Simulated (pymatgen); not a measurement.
# X-ray and neutron powder patterns of NiSO₄

NiSO₄ (space group Cmcm, No. 63), with a = 5.155 Å, b = 7.842 Å and c = 6.338 Å. Both patterns were computed from this one structure by kinematic theory, for X-rays of 0.8266 Å and neutrons of 1.594 Å (nuclear scattering alone). The axis Q = 4π sin θ/λ doesn’t depend on the wavelength, so lines of the same planes stand at the same place.

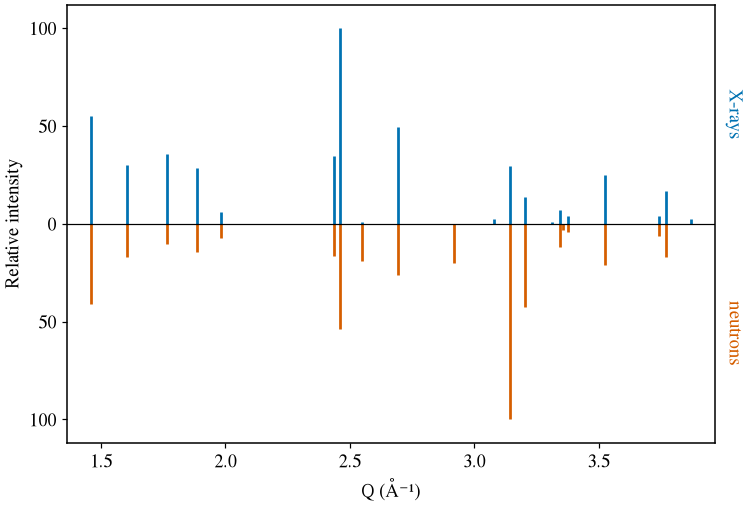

In the range that both cover, (112) (d = 2.553 Å) is the strongest line with X-rays and (202) (d = 2.000 Å) with neutrons. (202) goes from 30 % with X-rays to 100 % with neutrons. (112) goes from 100 % with X-rays to 54 % with neutrons. X-rays scatter from electrons, so Ni with 28 of them outweighs O with 8, and the atoms' scattering falls off towards high Q. Neutrons scatter from nuclei, without such a fall-off, and with scattering lengths that have nothing to do with the number of electrons: 10.3 fm for Ni, 2.8 fm for S and 5.8 fm for O. The X-ray pattern was computed with B factors of 0.9 to 1.5 Å², the neutron pattern with B factors of 0.9 to 1.6 Å². Both patterns are scaled to their strongest line in the range shown; lines under about 2 % are missing.

Measured cost of the runs behind these results (pymatgen, NiSO4), all on 1 thread of AMD EPYC 9R45 (Zen 5), shared host:

| run | wall time |
| --- | --- |
| X-ray powder pattern | 0.71 s |
| neutron powder pattern | 0.72 s |
